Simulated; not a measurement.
**C2H2O2: a spread of methods and bases**

How do the results and run time of C2H2O2 respond when the settings are drawn wide?

Method: the settings change from run to run; program: unnamed code, Gaussian basis.

## (1) The molecule

The structure was relaxed beforehand with PBE0-D4 in a triple-zeta def2 set.

6 atoms, charge 0, spin multiplicity 1.

Atoms are counted from 1 here; the program's logs count them from 0.

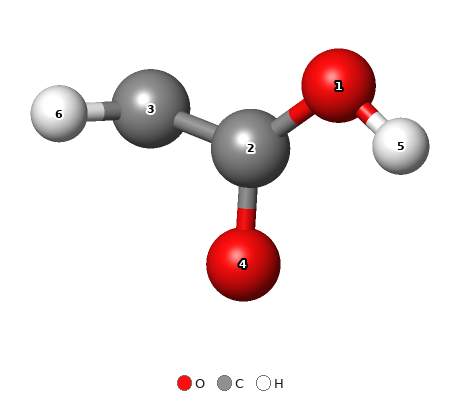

The geometry (oxygen red, carbon grey, hydrogen white); atoms are numbered from 1 in the order of the file.

## (2) CAM-B3LYP/6-31G*

Set apart from the defaults: the search for lower states set to full.

in.yaml reads:

```yaml
crystal:
  periodic: [false, false, false]
  atoms:
    - {symbol: O, position_ang: [-0.517042, 0.924497, -0.813830]}
    - {symbol: C, position_ang: [-0.120193, -0.017643, 0.007018]}
    - {symbol: C, position_ang: [0.640774, 0.016376, 1.169696]}
    - {symbol: O, position_ang: [-0.464914, -1.202725, 0.015565]}
    - {symbol: H, position_ang: [-1.164537, 0.539258, -1.423991]}
    - {symbol: H, position_ang: [1.668113, -0.323763, 0.999442]}
basis:
  gaussian: {orbitals: "6-31G*"}
hamiltonian: {xc: {name: CAM-B3LYP}}
scf: {lower_state_search: full}
output: {forces: true}
```

On the command line:

```console
dft run in.yaml --threads 2 --pin off --events-out ev --progress --plain --max-ram 4352MiB
```

Output, shortened:

```text
Functional definition: CAM-B3LYP
  name "CAM-B3LYP"
  cite "Yanai, Tew & Handy, Chem. Phys. Lett. 393, 51 (2004) doi:10.1016/j.cplett.2004.06.011"
  cite "Iikura, Tsuneda, Yanai & Hirao, J. Chem. Phys. 115, 3540 (2001) doi:10.1063/1.1383587"
  cite "Becke, Phys. Rev. A 38, 3098 (1988) doi:10.1103/PhysRevA.38.3098"
  cite "Lee, Yang & Parr, Phys. Rev. B 37, 785 (1988) doi:10.1103/PhysRevB.37.785"
  cite "Vosko, Wilk & Nusair, Can. J. Phys. 58, 1200 (1980) doi:10.1139/p80-159"
[...]
  # Exact exchange under (alpha + beta erf(omega r))/r, Becke's under what is left of 1/r.
[...]
604 factors; integrals over basis functions are off by at most 7.9e-4 eV
170 factors; integrals over basis functions are off by at most 7.5e-6 eV
[...]
mean field -6193.94271301 eV, -227.6231962979 hartree, gradient 2.2e-5 eV, S^2 0.000000; 0 other end points of the search recorded, 0 dependent functions left out
[...]
reference -6193.94278551 eV, -227.6231989622 hartree; 15, 15 occupied and 49, 49 virtual orbitals, 604 factors
Total energy: -6193.94278551 eV, -227.6231989622 hartree
Atom 0 at    -0.517042     0.924497    -0.813830 Å, force     0.083433     0.384919    -0.048567 eV/Å
Atom 1 at    -0.120193    -0.017643     0.007018 Å, force     0.043507    -0.094278     0.034876 eV/Å
Atom 2 at     0.640774     0.016376     1.169696 Å, force     0.212792     0.110418     0.291790 eV/Å
Atom 3 at    -0.464914    -1.202725     0.015565 Å, force    -0.157753    -0.266809    -0.112011 eV/Å
Atom 4 at    -1.164537     0.539258    -1.423991 Å, force    -0.194561    -0.133244    -0.171419 eV/Å
Atom 5 at     1.668113    -0.323763     0.999442 Å, force     0.012582    -0.001006     0.005330 eV/Å
Dipole moment:     0.052289     0.202310    -0.506937 e Å
```

Wall time 0.85 s (2 threads of Arm Neoverse V2, shared host).

Largest force 0.397 eV/Å, dipole 2.63 D.

## (3) r2SCAN/cc-pVDZ

Options: atoms shaken by 0.08 Å, a grid of angular degree 11, D3(BJ) dispersion.

in.yaml reads:

```yaml
crystal:
  periodic: [false, false, false]
  atoms:
    - {symbol: O, position_ang: [-0.483218, 0.917371, -0.821494]}
    - {symbol: C, position_ang: [-0.221430, 0.021572, -0.001356]}
    - {symbol: C, position_ang: [0.655580, -0.157053, 1.250542]}
    - {symbol: O, position_ang: [-0.520702, -1.179710, 0.172675]}
    - {symbol: H, position_ang: [-1.021271, 0.603197, -1.433847]}
    - {symbol: H, position_ang: [1.811244, -0.373978, 1.009774]}
basis:
  gaussian: {orbitals: cc-pVDZ, final_grid: {core_spheres: 5, valence_spheres: 4, degree: 11}}
hamiltonian: {xc: {name: r2SCAN}, dispersion: d3bj}
```

The command is unchanged.

Output, shortened:

```text
Warning: the engine holds no damping parameters fitted to this dispersion correction and functional, so the run takes those fitted to r2scan beside the three-body term, which d3bj leaves out (hamiltonian.dispersion, under Limitations)
Functional definition: r2SCAN
  name "r2SCAN"
  cite "Furness, Kaplan, Ning, Perdew & Sun, J. Phys. Chem. Lett. 11, 8208 (2020) doi:10.1021/acs.jpclett.0c02405"
  cite "Furness, Kaplan, Ning, Perdew & Sun, J. Phys. Chem. Lett. 11, 9248 (2020) doi:10.1021/acs.jpclett.0c03077"
  parent r2scan
[...]
746 factors; their error is unknown
[...]
mean field -6192.98155651 eV, -227.5878744482 hartree, gradient 1.2e-5 eV, S^2 0.000000; 0 other end points of the search recorded, 0 dependent functions left out
reference -6192.98156246 eV, -227.5878746666 hartree; 15, 15 occupied and 51, 51 virtual orbitals, 746 factors
Total energy: -6193.00228126 eV, -227.5886360684 hartree
```

Run time: 0.6 s. Hardware: 2 threads of Arm Neoverse V2, shared host.

## (4) B97M-V/ANO-RCC-VTZP

This run has coordinates scaled by 1.05, a grid of angular degree 11, high accuracy.

in.yaml reads:

```yaml
crystal:
  periodic: [false, false, false]
  atoms:
    - {symbol: O, position_ang: [-0.542895, 0.970721, -0.854522]}
    - {symbol: C, position_ang: [-0.126202, -0.018525, 0.007369]}
    - {symbol: C, position_ang: [0.672813, 0.017194, 1.228181]}
    - {symbol: O, position_ang: [-0.488160, -1.262861, 0.016343]}
    - {symbol: H, position_ang: [-1.222764, 0.566221, -1.495190]}
    - {symbol: H, position_ang: [1.751519, -0.339951, 1.049414]}
basis:
  gaussian: {orbitals: ANO-RCC-VTZP, final_grid: {core_spheres: 5, valence_spheres: 4, degree: 11}}
hamiltonian: {xc: {name: B97M-V}}
accuracy: high
```

Same command.

Output, shortened:

```text
Functional definition: B97M-V
  name "B97M-V"
  cite "Mardirossian & Head-Gordon, J. Chem. Phys. 142, 074111 (2015) doi:10.1063/1.4907719"
  cite "Becke, J. Chem. Phys. 107, 8554 (1997) doi:10.1063/1.475007"
  cite "Vydrov & Van Voorhis, J. Chem. Phys. 133, 244103 (2010) doi:10.1063/1.3521275"
  # Of w^i u^j: cxij and so on, Table III.
[...]
  gx(w, u) = cx00 + cx01*u + cx02*u^2 + (cx10 + cx11*u)*w
  gss(w, u) = css00 + css02*u^2 + css10*w + (css32*w^3 + css42*w^4)*u^2
  gos(w, u) = cos00 + cos01*u + cos03*u^3 + cos10*w + cos32*w^3*u^2
[...]
      + integral(e_c_pw_mod_opposite_spin*gos(b97_w_opposite, b97_u_opposite)) + vv10(b, c)
2855 factors; integrals over basis functions are off by at most 3.0e-9 eV
[...]
mean field -6201.87327901 eV, -227.9146392228 hartree, gradient 3.0e-8 eV, S^2 0.000000; 0 other end points of the search recorded, 0 dependent functions left out
reference -6201.87328892 eV, -227.9146395870 hartree; 15, 15 occupied and 133, 133 virtual orbitals, 2855 factors
Total energy: -6201.87328892 eV, -227.9146395870 hartree
Relativity: scalar
```

Wall time 59 s (2 threads of Arm Neoverse V2, shared host); peak memory 0.53 GiB.

## (5) HF/aug-pcseg-2

Options: unrestricted orbitals, atoms shaken by 0.03 Å.

in.yaml reads:

```yaml
crystal:
  periodic: [false, false, false]
  atoms:
    - {symbol: O, position_ang: [-0.526538, 0.967243, -0.817392]}
    - {symbol: C, position_ang: [-0.097358, 0.021674, -0.000692]}
    - {symbol: C, position_ang: [0.668528, 0.038745, 1.174862]}
    - {symbol: O, position_ang: [-0.490277, -1.205822, 0.013381]}
    - {symbol: H, position_ang: [-1.209053, 0.531848, -1.402718]}
    - {symbol: H, position_ang: [1.683494, -0.371575, 0.977383]}
basis:
  gaussian: {orbitals: aug-pcseg-2}
magnetization: {spin_polarized: true, initial_magnetization: 0}
hamiltonian: {xc: {name: HF}}
```

Same command.

Output:

```text
Functional definition: HF
  name "HF"
  cite "Fock, Z. Phys. 61, 126 (1930) doi:10.1007/BF01340294"
  parent pbe
  exchange = exact_x
  correlation = 0
1132 factors; their error is unknown
mean field evaluation 1: about -6162.0171 eV, gradient 2.7e1 eV
mean field evaluation 2: about -6163.6929 eV, gradient 2.0e1 eV
mean field evaluation 4: about -6165.1328 eV, gradient 1.7e0 eV
mean field evaluation 8: about -6165.1679 eV, gradient 1.4e-1 eV
mean field evaluation 16: about -6162.1447 eV, gradient 2.7e1 eV
mean field -6165.42934285 eV, -226.5753492716 hartree, gradient 2.2e-5 eV, S^2 0.472319; 1 other end points of the search recorded, 0 dependent functions left out
reference -6165.42934285 eV, -226.5753492716 hartree; 15, 15 occupied and 215, 215 virtual orbitals, 1132 factors
Total energy: -6165.42934285 eV, -226.5753492716 hartree
```

It took 6.5 s on 2 threads of Arm Neoverse V2, shared host; peak memory 0.65 GiB.

⟨S²⟩ 0.472. The spin excess of 0.47 shows a contaminated determinant.

## (6) RPA/def2-SVPD

Options: charge +1, multiplicity 2, density fitting with cc-pVTZ-jkfit, a grid of angular degree 23, correlated electrons set to all.

in.yaml reads:

```yaml
crystal:
  periodic: [false, false, false]
  atoms:
    - {symbol: O, position_ang: [-0.517042, 0.924497, -0.813830]}
    - {symbol: C, position_ang: [-0.120193, -0.017643, 0.007018]}
    - {symbol: C, position_ang: [0.640774, 0.016376, 1.169696]}
    - {symbol: O, position_ang: [-0.464914, -1.202725, 0.015565]}
    - {symbol: H, position_ang: [-1.164537, 0.539258, -1.423991]}
    - {symbol: H, position_ang: [1.668113, -0.323763, 0.999442]}
basis:
  gaussian: {orbitals: def2-SVPD, fitting: {mean_field: cc-pVTZ-jkfit}, final_grid: {core_spheres: 8, valence_spheres: 7, degree: 23}}
total_charge: 1
magnetization: {spin_polarized: true, initial_magnetization: 1}
hamiltonian: {xc: {name: HF}}
correlation: {method: rpa, electrons: all}
```

The command is unchanged.

Output, shortened:

```text
Functional definition: HF
  name "HF"
  cite "Fock, Z. Phys. 61, 126 (1930) doi:10.1007/BF01340294"
  parent pbe
[...]
376 factors; integrals over basis functions are off by at most 2.3e-1 eV
[...]
mean field -6150.14585032 eV, -226.0136912807 hartree, gradient 1.6e-6 eV, S^2 1.476884; 7 other end points of the search recorded, 0 dependent functions left out
reference -6150.14585032 eV, -226.0136912807 hartree; 15, 14 occupied and 87, 88 virtual orbitals, 376 factors
Total energy: -6167.66099349 eV, -226.6573609199 hartree
```

It took 5 s on 2 threads of Arm Neoverse V2, shared host.

⟨S²⟩ 1.477. The spin excess of 0.73 shows a contaminated determinant.

## (7) B2PLYP/6-31G*

Options: atoms shaken by 0.03 Å, finite nuclei.

in.yaml reads:

```yaml
crystal:
  periodic: [false, false, false]
  atoms:
    - {symbol: O, position_ang: [-0.494090, 0.914944, -0.813470]}
    - {symbol: C, position_ang: [-0.138050, 0.024138, -0.014636]}
    - {symbol: C, position_ang: [0.637202, 0.058667, 1.164248]}
    - {symbol: O, position_ang: [-0.473940, -1.228586, -0.032741]}
    - {symbol: H, position_ang: [-1.155418, 0.542595, -1.436820]}
    - {symbol: H, position_ang: [1.739810, -0.341477, 0.999432]}
basis:
  gaussian: {orbitals: "6-31G*", nuclear_model: gaussian}
hamiltonian: {xc: {name: B2PLYP}}
output: {forces: true}
```

Same command.

Output, shortened:

```text
Functional definition: B2PLYP
  name "B2PLYP"
  cite "Grimme, J. Chem. Phys. 124, 034108 (2006) doi:10.1063/1.2148954"
  cite "Becke, Phys. Rev. A 38, 3098 (1988) doi:10.1103/PhysRevA.38.3098"
  cite "Lee, Yang & Parr, Phys. Rev. B 37, 785 (1988) doi:10.1103/PhysRevB.37.785"
[...]
603 factors; integrals over basis functions are off by at most 9.5e-4 eV
[...]
mean field -6184.89724966 eV, -227.2907816509 hartree, gradient 5.6e-6 eV, S^2 0.000000; 0 other end points of the search recorded, 0 dependent functions left out; unrestricted orbitals would lower it
4 core orbitals not correlated: weight in the atoms' cores, before any rotation towards them, 1.000 or more for the frozen orbitals, at most 0.000 for the correlated occupied ones
reference -6184.89734474 eV, -227.2907851452 hartree; 11, 11 occupied and 49, 49 virtual orbitals, 603 factors
second order -20.42708536 eV of doubles, -0.00000000 eV of singles
[...]
Total energy: -6190.41265779 eV, -227.4934691613 hartree
Atom 0 at    -0.494090     0.914944    -0.813470 Å, force    -1.541105     2.988557    -2.698701 eV/Å
Atom 1 at    -0.138050     0.024138    -0.014636 Å, force     1.570608    -5.345120     2.608490 eV/Å
Atom 2 at     0.637202     0.058667     1.164248 Å, force     1.573630    -1.037719    -0.481910 eV/Å
Atom 3 at    -0.473940    -1.228586    -0.032741 Å, force     0.483031     2.430045     0.321185 eV/Å
Atom 4 at    -1.155418     0.542595    -1.436820 Å, force     0.112941     0.064571     0.091109 eV/Å
Atom 5 at     1.739810    -0.341477     0.999432 Å, force    -2.199105     0.899666     0.159827 eV/Å
Dipole moment:     0.003147     0.271573    -0.556416 e Å
```

Wall time 1.9 s (2 threads of Arm Neoverse V2, shared host).

Largest force 6.152 eV/Å, dipole 2.97 D.

## (8) wPBEh/aug-cc-pVDZ

This run has coordinates scaled by 1.12, a point charge of 2.00 e beside it, relativity set to scalar.

in.yaml reads:

```yaml
crystal:
  periodic: [false, false, false]
  atoms:
    - {symbol: O, position_ang: [-0.579088, 1.035436, -0.911490]}
    - {symbol: C, position_ang: [-0.134616, -0.019760, 0.007861]}
    - {symbol: C, position_ang: [0.717667, 0.018341, 1.310059]}
    - {symbol: O, position_ang: [-0.520704, -1.347052, 0.017433]}
    - {symbol: H, position_ang: [-1.304282, 0.603969, -1.594870]}
    - {symbol: H, position_ang: [1.868286, -0.362614, 1.119375]}
basis:
  gaussian: {orbitals: aug-cc-pVDZ, point_charges: [{charge: 2.00, position_ang: [5.628, 0.802, -0.163]}]}
hamiltonian: {xc: {name: wPBEh}, pseudopotentials: {relativity: scalar}}
output: {forces: true}
```

Launched as before.

Output, shortened:

```text
Functional definition: wPBEh
  name "wPBEh"
  cite "Heyd, Scuseria & Ernzerhof, J. Chem. Phys. 118, 8207 (2003) doi:10.1063/1.1564060"
  cite "Krukau, Vydrov, Izmaylov & Scuseria, J. Chem. Phys. 125, 224106 (2006) doi:10.1063/1.2404663"
  cite "Heyd & Scuseria, J. Chem. Phys. 120, 7274 (2004) doi:10.1063/1.1668634"
  cite "Ernzerhof & Perdew, J. Chem. Phys. 109, 3313 (1998) doi:10.1063/1.476928"
  cite "Perdew, Burke & Ernzerhof, Phys. Rev. Lett. 77, 3865 (1996) doi:10.1103/PhysRevLett.77.3865"
  parent pbe
[...]
940 factors; their error is unknown
170 factors; integrals over basis functions are off by at most 1.0e-6 eV
[...]
mean field -6192.94612824 eV, -227.5865724830 hartree, gradient 2.5e-5 eV, S^2 0.000000; 0 other end points of the search recorded, 0 dependent functions left out
[...]
reference -6192.94618643 eV, -227.5865746216 hartree; 15, 15 occupied and 95, 95 virtual orbitals, 940 factors
Total energy: -6192.94618643 eV, -227.5865746216 hartree
Relativity: scalar
Atom 0 at    -0.579088     1.035436    -0.911490 Å, force    -0.680996    -4.764560     1.002330 eV/Å
Atom 1 at    -0.134616    -0.019760     0.007861 Å, force    -1.300896    -3.890525    -0.493651 eV/Å
Atom 2 at     0.717667     0.018341     1.310059 Å, force    -0.515108    -0.773570    -3.180330 eV/Å
Atom 3 at    -0.520704    -1.347052     0.017433 Å, force     2.346252     7.551345     0.223175 eV/Å
Atom 4 at    -1.304282     0.603969    -1.594870 Å, force     2.464748     1.192600     2.590718 eV/Å
Atom 5 at     1.868286    -0.362614     1.119375 Å, force    -2.248510     0.715919    -0.167978 eV/Å
Dipole moment:    -0.342315     0.198676    -0.454384 e Å
```

Run time: 1.7 s. Hardware: 2 threads of Arm Neoverse V2, shared host.

Largest force 7.911 eV/Å, dipole 2.89 D.

## (9) wPBEh/def2-TZVPP

Set apart from the defaults: a point charge of 1.00 e beside it.

in.yaml reads:

```yaml
crystal:
  periodic: [false, false, false]
  atoms:
    - {symbol: O, position_ang: [-0.517042, 0.924497, -0.813830]}
    - {symbol: C, position_ang: [-0.120193, -0.017643, 0.007018]}
    - {symbol: C, position_ang: [0.640774, 0.016376, 1.169696]}
    - {symbol: O, position_ang: [-0.464914, -1.202725, 0.015565]}
    - {symbol: H, position_ang: [-1.164537, 0.539258, -1.423991]}
    - {symbol: H, position_ang: [1.668113, -0.323763, 0.999442]}
basis:
  gaussian: {orbitals: def2-TZVPP, point_charges: [{charge: 1.00, position_ang: [5.253, 0.980, 0.382]}]}
hamiltonian: {xc: {name: wPBEh}}
```

Launched as before.

Output, shortened:

```text
Functional definition: wPBEh
  name "wPBEh"
  cite "Heyd, Scuseria & Ernzerhof, J. Chem. Phys. 118, 8207 (2003) doi:10.1063/1.1564060"
  cite "Krukau, Vydrov, Izmaylov & Scuseria, J. Chem. Phys. 125, 224106 (2006) doi:10.1063/1.2404663"
  cite "Heyd & Scuseria, J. Chem. Phys. 120, 7274 (2004) doi:10.1063/1.1668634"
  cite "Ernzerhof & Perdew, J. Chem. Phys. 109, 3313 (1998) doi:10.1063/1.476928"
  cite "Perdew, Burke & Ernzerhof, Phys. Rev. Lett. 77, 3865 (1996) doi:10.1103/PhysRevLett.77.3865"
  parent pbe
[...]
780 factors; their error is unknown
72 factors; integrals over basis functions are off by at most 4.1e-7 eV
[...]
mean field -6193.07236440 eV, -227.5912115765 hartree, gradient 6.1e-5 eV, S^2 0.000000; 0 other end points of the search recorded, 0 dependent functions left out
reference -6193.07239503 eV, -227.5912127020 hartree; 15, 15 occupied and 137, 137 virtual orbitals, 780 factors
Total energy: -6193.07239503 eV, -227.5912127020 hartree
```

It took 1.4 s on 2 threads of Arm Neoverse V2, shared host.

## (10) SPW92/cc-pVDZ

This run has multiplicity 3, atoms shaken by 0.08 Å, the search for lower states set to off.

in.yaml reads:

```yaml
crystal:
  periodic: [false, false, false]
  atoms:
    - {symbol: O, position_ang: [-0.577694, 0.974229, -0.820798]}
    - {symbol: C, position_ang: [-0.120892, -0.147292, 0.052720]}
    - {symbol: C, position_ang: [0.618787, 0.243206, 1.107108]}
    - {symbol: O, position_ang: [-0.476062, -1.214700, 0.040169]}
    - {symbol: H, position_ang: [-0.920897, 0.597662, -1.483460]}
    - {symbol: H, position_ang: [1.580072, -0.100759, 0.979470]}
basis:
  gaussian: {orbitals: cc-pVDZ}
magnetization: {spin_polarized: true, initial_magnetization: 2}
hamiltonian: {xc: {name: SPW92}}
scf: {lower_state_search: off}
```

Same command.

Output, shortened:

```text
Functional definition: SPW92
  name "SPW92"
  cite "Dirac, Proc. Camb. Phil. Soc. 26, 376 (1930) doi:10.1017/S0305004100016108"
  cite "Slater, Phys. Rev. 81, 385 (1951) doi:10.1103/PhysRev.81.385"
  cite "Perdew & Wang, Phys. Rev. B 45, 13244 (1992) doi:10.1103/PhysRevB.45.13244"
[...]
746 factors; their error is unknown
[...]
mean field -6146.01265869 eV, -225.8617992897 hartree, gradient 4.0e-6 eV, S^2 2.004888; 0 other end points of the search recorded, 0 dependent functions left out
reference -6146.01267756 eV, -225.8617999832 hartree; 16, 14 occupied and 50, 52 virtual orbitals, 746 factors
Total energy: -6146.01267756 eV, -225.8617999832 hartree
Checks for a lower state left out: stability, starts, cluster_reference, orbital_swaps, neighbouring_geometries, increment
```

Run time: 0.3 s. Hardware: 2 threads of Arm Neoverse V2, shared host.

⟨S²⟩ 2.005.

## (11) All runs side by side

```csv
level,charge,multiplicity,geometry,functions,energy (eV),time
CAM-B3LYP/6-31G*,0,1,relaxed,64,-6193.943,0.85 s
r2SCAN/cc-pVDZ,0,1,shaken,66,-6193.002,0.6 s
B97M-V/ANO-RCC-VTZP,0,1,scaled,148,-6201.873,59 s
HF/aug-pcseg-2,0,1,shaken,230,-6165.429,6.5 s
RPA/def2-SVPD,1,2,relaxed,102,-6167.661,5 s
B2PLYP/6-31G*,0,1,shaken,64,-6190.413,1.9 s
wPBEh/aug-cc-pVDZ,0,1,"scaled, point charge",110,-6192.946,1.7 s
wPBEh/def2-TZVPP,0,1,"relaxed, point charge",152,-6193.072,1.4 s
SPW92/cc-pVDZ,0,3,shaken,66,-6146.013,0.3 s
```

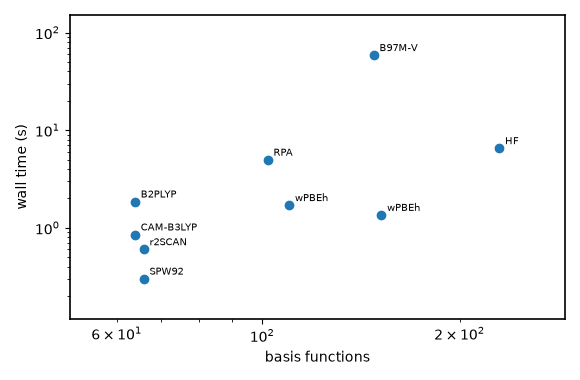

Wall time against the number of basis functions (shared host).

## (12) Outcome

| quantity | value |
| --- | --- |
| runs | 9 |
| quickest | SPW92/cc-pVDZ, 0.3 s |
| slowest | B97M-V/ANO-RCC-VTZP, 59 s |

What this shows: The runs differ in state or geometry as well as level, so their energies can't be set against each other. Run time spans a factor of 195, from SPW92/cc-pVDZ to B97M-V/ANO-RCC-VTZP. The jobs differ in tasks and options as well as level. At the PBE0-D4/def2-TZVP geometry and in the same state, runs without warnings or point charges leave forces up to 0.40 eV/Å (CAM-B3LYP/6-31G*), against 6.2 eV/Å where the atoms were moved.
